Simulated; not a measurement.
Single-point calculation of SiH₄O₂

- system: SiH₄O₂
- method: RKS B97M-V/def2-TZVPP

The geometry comes from this level: PBE0-D4/def2-TZVP.

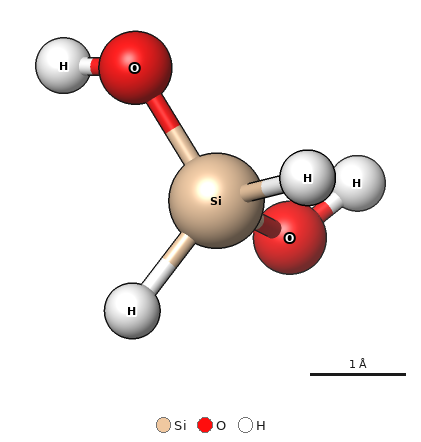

Figure 1. The structure as given in the input (ball-and-stick view, seen at a tilt). Bond lengths as drawn: H–O 0.96 Å, H–Si 1.48 Å and O–Si 1.64 Å.

**Input**
```yaml
crystal:
  periodic: [false, false, false]
  atoms:
    - {symbol: Si, position_ang: [-1.240266, -0.011185, 0.169371]}
    - {symbol: O, position_ang: [-0.563097, -1.478777, -0.118526]}
    - {symbol: H, position_ang: [-1.238502, 0.647333, -1.157228]}
    - {symbol: H, position_ang: [-2.598207, -0.144573, 0.745285]}
    - {symbol: O, position_ang: [-0.425958, 0.878836, 1.282891]}
    - {symbol: H, position_ang: [-0.566109, -2.119009, 0.594549]}
    - {symbol: H, position_ang: [0.457121, 1.175322, 1.057800]}
basis:
  gaussian: {orbitals: def2-TZVPP}
hamiltonian: {xc: {name: B97M-V}}
```

Machine: 4 threads of Arm Neoverse V1, 23 GiB of memory available, shared host.

Launched with:
```bash
dft run in.yaml --threads 4 --pin off --events-out ev --progress --plain --max-ram 9574MiB
```

**The program's output**
```
Functional definition: B97M-V
  name "B97M-V"
  cite "Mardirossian & Head-Gordon, J. Chem. Phys. 142, 074111 (2015) doi:10.1063/1.4907719"
  cite "Becke, J. Chem. Phys. 107, 8554 (1997) doi:10.1063/1.475007"
  cite "Vydrov & Van Voorhis, J. Chem. Phys. 133, 244103 (2010) doi:10.1063/1.3521275"
  # Of w^i u^j: cxij and so on, Table III.
  parameter cx00 = 1.000
  parameter cx01 = 1.308
  parameter cx02 = 1.901
  parameter cx10 = 0.416
  parameter cx11 = 3.070
  parameter css00 = 1.000
  parameter css02 = -1.855
  parameter css10 = -5.668
  parameter css32 = -20.497
  parameter css42 = -20.364
  parameter cos00 = 1.000
  parameter cos01 = 1.573
  parameter cos03 = -6.298
  parameter cos10 = 2.535
  parameter cos32 = -6.427
  parameter b = 6.0
  parameter c = 0.01
  gx(w, u) = cx00 + cx01*u + cx02*u^2 + (cx10 + cx11*u)*w
  gss(w, u) = css00 + css02*u^2 + css10*w + (css32*w^3 + css42*w^4)*u^2
  gos(w, u) = cos00 + cos01*u + cos03*u^3 + cos10*w + cos32*w^3*u^2
  exchange = spin_sum(e_x_unif_s*gx(b97_w, b97_u_x))
  correlation = spin_sum(e_c_pw_mod_same_spin*gss(b97_w, b97_u_same))
      + integral(e_c_pw_mod_opposite_spin*gos(b97_w_opposite, b97_u_opposite)) + vv10(b, c)
826 factors; their error is unknown
mean field evaluation 1: about -12029.3816 eV, gradient 7.5e1 eV
mean field evaluation 2: about -12005.2077 eV, gradient 1.3e2 eV
mean field evaluation 4: about -12038.2732 eV, gradient 2.5e0 eV
mean field evaluation 8: about -12038.2975 eV, gradient 2.1e-2 eV
mean field evaluation 16: about -12038.2795 eV, gradient 5.9e-5 eV
mean field -12038.27950924 eV, -442.3986121256 hartree, gradient 6.0e-5 eV, S^2 0.000000; 0 other end points of the search recorded, 0 dependent functions left out
reference -12038.27956107 eV, -442.3986140304 hartree; 17, 17 occupied and 143, 143 virtual orbitals, 826 factors
Total energy: -12038.27956107 eV, -442.3986140304 hartree
```

**Key numbers**

| quantity | value |
| --- | --- |
| outcome | converged |
| total energy | −12038.2796 eV |
| SCF solution under orbital rotations | stable |
| wall time | 3.2 s (CPU time 12 s) |
| peak memory | 0.45 GiB |
